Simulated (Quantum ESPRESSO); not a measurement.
## Workfunction calculation of Ta$_{4}$Au$_{3}$ (part 1 of 2)

Ta$_{4}$Au$_{3}$ (slab, 7 atoms in the cell), computed with Kohn-Sham DFT of a periodic cell, PBE, PseudoDojo 0.4.1 SR PBE standard, no spin polarisation (Quantum ESPRESSO 7.5).

The structure derives from a Materials Project entry.

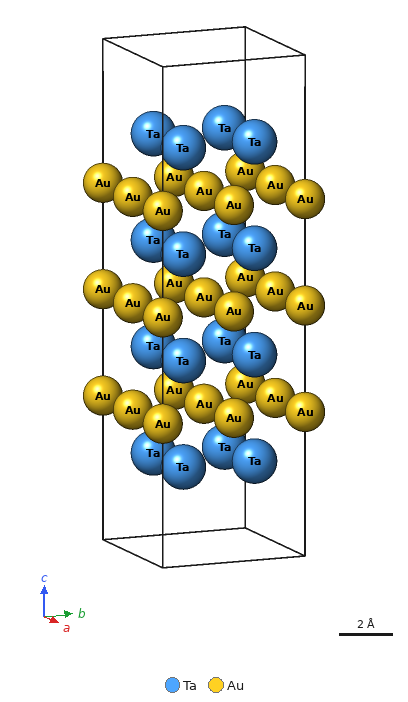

The structure (spheres-only view of the 2 × 2 repeat of the cell, with the vacuum cut short, seen slightly off an axis). An atom can appear more than once, as a periodic image.

The input
```
&CONTROL
  calculation = 'scf'
  prefix = 'pwscf'
  outdir = './tmp'
  pseudo_dir = './pseudo'
  tprnfor = .true.
  disk_io = 'low'
/
&SYSTEM
  ibrav = 0
  celldm(1) = 8
  nat = 7
  ntyp = 2
  ecutwfc = 76
  nbnd = 70
  occupations = 'smearing'
  smearing = 'fd'
  degauss = 0.00367493
/
&ELECTRONS
  conv_thr = 7d-09
  electron_maxstep = 150
  mixing_beta = 0.3
  mixing_mode = 'local-TF'
/
ATOMIC_SPECIES
Ta   180.9479 Ta.upf
Au   196.9666 Au.upf
CELL_PARAMETERS alat
  0.6882483976937   0.0000000000000   0.0000000000000
  0.0000000000000   0.6882483976937   0.0000000000000
  0.0000000000000   0.0000000000000   6.4477383184693
ATOMIC_POSITIONS crystal
Ta     0.5000000000    0.5000000000    0.2747658410
Au     0.0000000000    0.0000000000    0.3498438940
Ta     0.5000000000    0.5000000000    0.4249219470
Au     0.0000000000    0.0000000000    0.5000000000
Ta     0.5000000000    0.5000000000    0.5750780530
Au     0.0000000000    0.0000000000    0.6501561060
Ta     0.5000000000    0.5000000000    0.7252341590
K_POINTS automatic
9 9 1 0 0 0
```

File pp_density.in
```
&INPUTPP
  prefix = 'pwscf'
  outdir = './tmp'
  filplot = 'density.dat'
  plot_num = 0
/
&PLOT
  nfile = 1
  filepp(1) = 'density.dat'
  iflag = 3
  output_format = 6
  fileout = 'density.cube'
/
```

File pp_potential.in
```
&INPUTPP
  prefix = 'pwscf'
  outdir = './tmp'
  filplot = 'potential.dat'
  plot_num = 11
/
&PLOT
  nfile = 1
  filepp(1) = 'potential.dat'
  iflag = 3
  output_format = 6
  fileout = 'potential.cube'
/
```

File pp_elf.in
```
&INPUTPP
  prefix = 'pwscf'
  outdir = './tmp'
  filplot = 'elf.dat'
  plot_num = 8
/
&PLOT
  nfile = 1
  filepp(1) = 'elf.dat'
  iflag = 3
  output_format = 6
  fileout = 'elf.cube'
/
```

Hardware: 1 thread of Arm Neoverse V2, 24 GiB of memory available, shared host.

Run as:
```bash
OMP_NUM_THREADS=1 pw.x -in pw.in > pw.out
OMP_NUM_THREADS=1 pp.x -in pp_density.in > pp_density.out
OMP_NUM_THREADS=1 pp.x -in pp_potential.in > pp_potential.out
OMP_NUM_THREADS=1 pp.x -in pp_elf.in > pp_elf.out
```

The program's output
```
This program is part of the open-source Quantum ESPRESSO suite
     for quantum simulation of materials; please cite
         "P. Giannozzi et al., J. Phys.:Condens. Matter 21 395502 (2009);
         "P. Giannozzi et al., J. Phys.:Condens. Matter 29 465901 (2017);
         "P. Giannozzi et al., J. Chem. Phys. 152 154105 (2020);
          URL
     in publications or presentations arising from this work. More details at

     Message from routine setup:
     using ibrav=0 with symmetry is DISCOURAGED, use correct ibrav instead

     G-vector sticks info
     --------------------
     sticks:   dense  smooth     PW     G-vecs:    dense   smooth      PW
     Sum         741     741    221               140099   140099   22263

     Using Slab Decomposition

     bravais-lattice index     =            0
     lattice parameter (alat)  =       8.0000  a.u.
     unit-cell volume          =    1563.7517 (a.u.)^3
     number of atoms/cell      =            7
     number of atomic types    =            2
     number of electrons       =       109.00
     number of Kohn-Sham states=           70
     kinetic-energy cutoff     =      76.0000  Ry
     charge density cutoff     =     304.0000  Ry
     scf convergence threshold =      7.0E-09
     mixing beta               =       0.3000
     number of iterations used =            8  local-TF  mixing
     Exchange-correlation= PBE
                           (   1   4   3   4   0   0   0)

     celldm(1)=   8.000000  celldm(2)=   0.000000  celldm(3)=   0.000000
     celldm(4)=   0.000000  celldm(5)=   0.000000  celldm(6)=   0.000000

     crystal axes: (cart. coord. in units of alat)
               a(1) = (   0.688248   0.000000   0.000000 )
               a(2) = (   0.000000   0.688248   0.000000 )
               a(3) = (   0.000000   0.000000   6.447738 )

     reciprocal axes: (cart. coord. in units 2 pi/alat)
               b(1) = (  1.452964  0.000000  0.000000 )
               b(2) = (  0.000000  1.452964  0.000000 )
               b(3) = (  0.000000  0.000000  0.155093 )

     PseudoPot. # 1 for Ta read from file:
     Ta.upf
     Pseudo is Norm-conserving + core correction, Zval = 13.0
     Generated using ONCVPSP code by D. R. Hamann
     Using radial grid of 1450 points,  8 beta functions with:
                l(1) =   0
                l(2) =   0
                l(3) =   1
                l(4) =   1
                l(5) =   2
                l(6) =   2
                l(7) =   3
                l(8) =   3

     PseudoPot. # 2 for Au read from file:
     Au.upf
     Pseudo is Norm-conserving + core correction, Zval = 19.0
     Generated using ONCVPSP code by D. R. Hamann
     Using radial grid of 1356 points,  7 beta functions with:
                l(1) =   0
                l(2) =   0
                l(3) =   1
                l(4) =   1
                l(5) =   2
                l(6) =   2
                l(7) =   3

     atomic species   valence    mass     pseudopotential
     Ta               13.00   180.94790     Ta( 1.00)
     Au               19.00   196.96660     Au( 1.00)

     16 Sym. Ops., with inversion, found

   Cartesian axes

     site n.     atom                  positions (alat units)
         1        Ta     tau(   1) = (   0.3441242   0.3441242   1.7716182  )
         2        Au     tau(   2) = (   0.0000000   0.0000000   2.2557019  )
         3        Ta     tau(   3) = (   0.3441242   0.3441242   2.7397855  )
         4        Au     tau(   4) = (   0.0000000   0.0000000   3.2238692  )
         5        Ta     tau(   5) = (   0.3441242   0.3441242   3.7079528  )
         6        Au     tau(   6) = (   0.0000000   0.0000000   4.1920364  )
         7        Ta     tau(   7) = (   0.3441242   0.3441242   4.6761201  )

     number of k points=    15  Fermi-Dirac smearing, width (Ry)=  0.0037
                       cart. coord. in units 2pi/alat
        k(    1) = (   0.0000000   0.0000000   0.0000000), wk =   0.0246914
        k(    2) = (   0.0000000   0.1614404   0.0000000), wk =   0.0987654
        k(    3) = (   0.0000000   0.3228808   0.0000000), wk =   0.0987654
        k(    4) = (   0.0000000   0.4843213   0.0000000), wk =   0.0987654
        k(    5) = (   0.0000000   0.6457617   0.0000000), wk =   0.0987654
        k(    6) = (   0.1614404   0.1614404   0.0000000), wk =   0.0987654
        k(    7) = (   0.1614404   0.3228808   0.0000000), wk =   0.1975309
        k(    8) = (   0.1614404   0.4843213   0.0000000), wk =   0.1975309
        k(    9) = (   0.1614404   0.6457617   0.0000000), wk =   0.1975309
        k(   10) = (   0.3228808   0.3228808   0.0000000), wk =   0.0987654
        k(   11) = (   0.3228808   0.4843213   0.0000000), wk =   0.1975309
        k(   12) = (   0.3228808   0.6457617   0.0000000), wk =   0.1975309
        k(   13) = (   0.4843213   0.4843213   0.0000000), wk =   0.0987654
        k(   14) = (   0.4843213   0.6457617   0.0000000), wk =   0.1975309
        k(   15) = (   0.6457617   0.6457617   0.0000000), wk =   0.0987654

     Dense  grid:   140099 G-vectors     FFT dimensions: (  32,  32, 288)

     Initial potential from superposition of free atoms

     starting charge     108.9960, renormalised to     109.0000

     negative rho (up, down):  9.663E-06 0.000E+00
     Starting wfcs are   70 randomized atomic wfcs

     Self-consistent Calculation

     iteration #  1     ecut=    76.00 Ry     beta= 0.30
     Davidson diagonalization with overlap
     ethr =  1.00E-02,  avg # of iterations =  5.3

     total energy              =   -1409.83799381 Ry
     estimated scf accuracy    <       2.50343697 Ry

     iteration #  2     ecut=    76.00 Ry     beta= 0.30
     Davidson diagonalization with overlap
     ethr =  2.30E-03,  avg # of iterations =  1.1

     total energy              =   -1409.79464001 Ry
     estimated scf accuracy    <       0.64854759 Ry

     iteration #  3     ecut=    76.00 Ry     beta= 0.30
     Davidson diagonalization with overlap
     ethr =  5.95E-04,  avg # of iterations =  1.7

     total energy              =   -1409.77626735 Ry
     estimated scf accuracy    <       0.16473504 Ry

     iteration #  4     ecut=    76.00 Ry     beta= 0.30
     Davidson diagonalization with overlap
     ethr =  1.51E-04,  avg # of iterations =  3.9

     total energy              =   -1409.79388292 Ry
     estimated scf accuracy    <       0.01574062 Ry

     iteration #  5     ecut=    76.00 Ry     beta= 0.30
     Davidson diagonalization with overlap
     ethr =  1.44E-05,  avg # of iterations =  7.2

     total energy              =   -1409.79396765 Ry
     estimated scf accuracy    <       0.00768583 Ry

     iteration #  6     ecut=    76.00 Ry     beta= 0.30
     Davidson diagonalization with overlap
     ethr =  7.05E-06,  avg # of iterations =  2.0

     total energy              =   -1409.79421499 Ry
     estimated scf accuracy    <       0.00314235 Ry

     iteration #  7     ecut=    76.00 Ry     beta= 0.30
     Davidson diagonalization with overlap
     ethr =  2.88E-06,  avg # of iterations =  1.8

     total energy              =   -1409.79417408 Ry
     estimated scf accuracy    <       0.00043708 Ry

     iteration #  8     ecut=    76.00 Ry     beta= 0.30
     Davidson diagonalization with overlap
     ethr =  4.01E-07,  avg # of iterations =  4.0

     total energy              =   -1409.79409768 Ry
     estimated scf accuracy    <       0.00132317 Ry

     iteration #  9     ecut=    76.00 Ry     beta= 0.30
     Davidson diagonalization with overlap
     ethr =  4.01E-07,  avg # of iterations =  2.2

     total energy              =   -1409.79417661 Ry
     estimated scf accuracy    <       0.00100177 Ry

     iteration # 10     ecut=    76.00 Ry     beta= 0.30
     Davidson diagonalization with overlap
     ethr =  4.01E-07,  avg # of iterations =  1.3

     total energy              =   -1409.79419391 Ry
     estimated scf accuracy    <       0.00013915 Ry

     iteration # 11     ecut=    76.00 Ry     beta= 0.30
     Davidson diagonalization with overlap
     ethr =  1.28E-07,  avg # of iterations =  1.3

     total energy              =   -1409.79421447 Ry
     estimated scf accuracy    <       0.00002520 Ry

     iteration # 12     ecut=    76.00 Ry     beta= 0.30
     Davidson diagonalization with overlap
     ethr =  2.31E-08,  avg # of iterations =  2.3

     total energy              =   -1409.79421748 Ry
     estimated scf accuracy    <       0.00000259 Ry

     iteration # 13     ecut=    76.00 Ry     beta= 0.30
     Davidson diagonalization with overlap
     ethr =  2.38E-09,  avg # of iterations =  2.1

     total energy              =   -1409.79421843 Ry
     estimated scf accuracy    <       0.00000182 Ry

     iteration # 14     ecut=    76.00 Ry     beta= 0.30
     Davidson diagonalization with overlap
     ethr =  1.67E-09,  avg # of iterations =  2.5

     negative rho (up, down):  3.594E-06 0.000E+00

     total energy              =   -1409.79421877 Ry
     estimated scf accuracy    <       0.00000008 Ry

     iteration # 15     ecut=    76.00 Ry     beta= 0.30
     Davidson diagonalization with overlap
     ethr =  6.90E-11,  avg # of iterations =  3.8

     negative rho (up, down):  1.773E-07 0.000E+00

     total energy              =   -1409.79421878 Ry
     estimated scf accuracy    <       0.00000001 Ry

     iteration # 16     ecut=    76.00 Ry     beta= 0.30
     Davidson diagonalization with overlap
     ethr =  9.40E-12,  avg # of iterations =  2.5

     End of self-consistent calculation

          k = 0.0000 0.0000 0.0000 ( 17591 PWs)   bands (ev):

   -98.0970 -98.0970 -98.0777 -59.8146 -59.8144 -59.8132 -59.8132 -49.4563
   -49.4563 -49.4438 -49.3494 -49.3494 -49.3494 -49.3494 -49.3252 -49.3252
   -26.5030 -26.4874 -26.4584 -26.4574 -25.8399 -25.8399 -25.8391 -25.8391
   -25.8094 -25.8094 -25.8094 -25.8094  -1.0858  -0.4930   0.3015   1.5791
     1.7163   1.8010   1.8089   1.9182   2.2716   2.4720   3.8761   3.8761
     3.9763   3.9763   4.0986   4.0986   4.7654   4.8973   4.9060   4.9408
     6.2187   6.3115   6.4201   6.6384   6.7793   7.5245   8.2623   8.2906
     8.8966   9.4235   9.8497  10.4840  10.4840  10.9474  10.9474  11.5217
    11.5217  11.9282  11.9282  12.9491  13.0327  13.1547

          k = 0.0000 0.1614 0.0000 ( 17515 PWs)   bands (ev):

   -98.0966 -98.0966 -98.0773 -59.8100 -59.8099 -59.8087 -59.8087 -49.4553
   -49.4553 -49.4428 -49.3614 -49.3614 -49.3485 -49.3485 -49.3371 -49.3242
   -26.4932 -26.4788 -26.4502 -26.4495 -25.9213 -25.9212 -25.8894 -25.8894
   -25.8329 -25.8323 -25.8027 -25.8027  -0.7866  -0.2222   0.5315   1.7231
     1.8824   1.9084   2.0415   2.0480   2.4348   2.5412   3.7023   3.7470
     3.9193   3.9929   4.0892   4.1181   4.7392   4.7461   4.7715   4.8664
     6.2864   6.5580   6.7081   6.8968   6.9425   7.5867   8.3910   8.3959
     8.9225   9.0501   9.1153  10.4343  10.6817  11.0433  11.0853  11.5029
    11.8591  11.9325  12.5929  12.6383  12.7476  12.7490

          k = 0.0000 0.3229 0.0000 ( 17505 PWs)   bands (ev):

   -98.0956 -98.0956 -98.0763 -59.7983 -59.7983 -59.7973 -59.7973 -49.4528
   -49.4528 -49.4403 -49.3917 -49.3917 -49.3674 -49.3461 -49.3461 -49.3218
   -26.4682 -26.4571 -26.4295 -26.4291 -26.1249 -26.1228 -26.0880 -26.0880
   -25.8152 -25.8150 -25.7857 -25.7857   0.0257   0.4554   0.9865   1.9822
     2.0311   2.3758   2.3911   2.5415   2.7011   2.8441   3.3186   3.4245
     4.0262   4.0266   4.0577   4.3283   4.3800   4.4299   4.7901   5.2589
     6.2100   6.9341   7.2410   7.3407   7.4711   7.8090   7.9723   8.6272
     8.6675   8.8619   9.3320  10.3459  11.0979  11.1592  11.2994  11.5382
    11.6431  11.7283  11.9877  12.0459  12.0938  12.8156

          k = 0.0000 0.4843 0.0000 ( 17509 PWs)   bands (ev):

   -98.0945 -98.0945 -98.0752 -59.7852 -59.7850 -59.7843 -59.7843 -49.4499
   -49.4499 -49.4374 -49.4260 -49.4260 -49.4017 -49.3434 -49.3434 -49.3191
   -26.4397 -26.4326 -26.4058 -26.4057 -26.3492 -26.3449 -26.3068 -26.3068
   -25.7952 -25.7949 -25.7664 -25.7664   1.0364   1.1157   1.2431   1.7977
     2.1099   2.4847   2.5401   3.0752   3.3040   3.3741   3.6454   3.8884
     3.9350   4.0270   4.0498   4.0664   4.1384   4.1874   5.9709   5.9779
     6.2501   6.6817   7.0200   7.3527   7.6212   8.0031   8.0662   8.8860
     8.9878   9.0587  10.0433  10.4496  10.5565  10.7685  11.0411  11.2825
    11.6204  11.7472  11.7727  11.8240  12.2524  13.5526

          k = 0.0000 0.6458 0.0000 ( 17538 PWs)   bands (ev):

   -98.0937 -98.0937 -98.0745 -59.7766 -59.7764 -59.7757 -59.7757 -49.4483
   -49.4483 -49.4480 -49.4480 -49.4355 -49.4240 -49.3416 -49.3416 -49.3174
   -26.4918 -26.4863 -26.4461 -26.4461 -26.4210 -26.4166 -26.3899 -26.3899
   -25.7823 -25.7816 -25.7537 -25.7537   1.3077   1.4281   1.5690   1.6887
     1.9003   2.3710   3.0060   3.1888   3.3479   3.6494   3.7309   3.8413
     4.0017   4.0343   4.1225   4.2643   4.8160   5.7392   6.3291   6.5360
     6.7073   6.7127   6.9656   7.0370   7.3378   7.6937   7.9905   8.1979
     8.8821   8.9338  10.0805  10.3840  10.4109  10.6700  10.7319  10.9778
    11.4587  11.6880  11.9168  12.0335  12.8748  14.3951

          k = 0.1614 0.1614 0.0000 ( 17531 PWs)   bands (ev):
```

The Quantum ESPRESSO run behind this took 8.6 min of wall time on one thread of Arm Neoverse V2. The machine was shared with other jobs, which can slow a run.
